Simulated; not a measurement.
# Atoms in GeAs₂

GeAs₂ in the orthorhombic space group Pbam, a = 10.692 Å, b = 15.487 Å and c = 3.777 Å. Cell and atoms were relaxed with PBE.

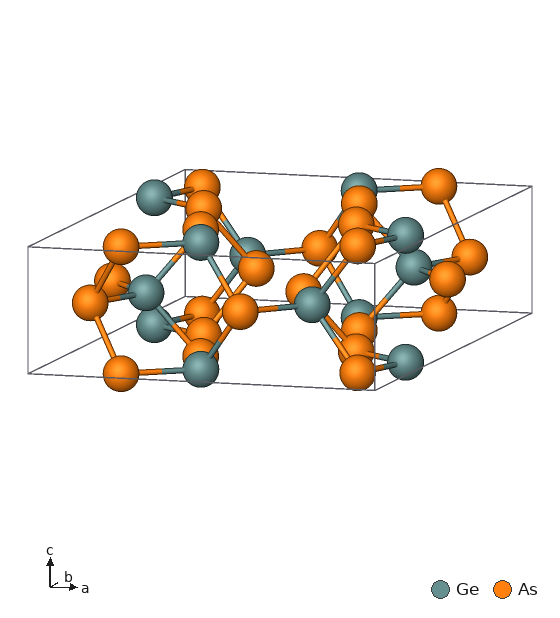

The frame is the conventional cell.

Around each Ge lie four As, at the corners of a distorted tetrahedron, 2.47–2.54 Å away. Of the 16 As atoms in the cell, 8 have three Ge neighbours, 2.47–2.49 Å away. The other 8 have two As and one Ge neighbours, 2.49–2.54 Å away. The bonds drawn link the atoms into layers; none run from one layer to the next.

The conventional cell holds 8 formula units in 625.5 Å³, which makes a density of 4.73 g/cm³. The run says nothing on whether this crystal structure is the stable one.

Measured cost: 7.7 min on 4 threads of Arm Neoverse V1, shared host (cell relaxation, PBE, GeAs2, 24 atoms, k-mesh 3×2×7, cutoff 420 eV).
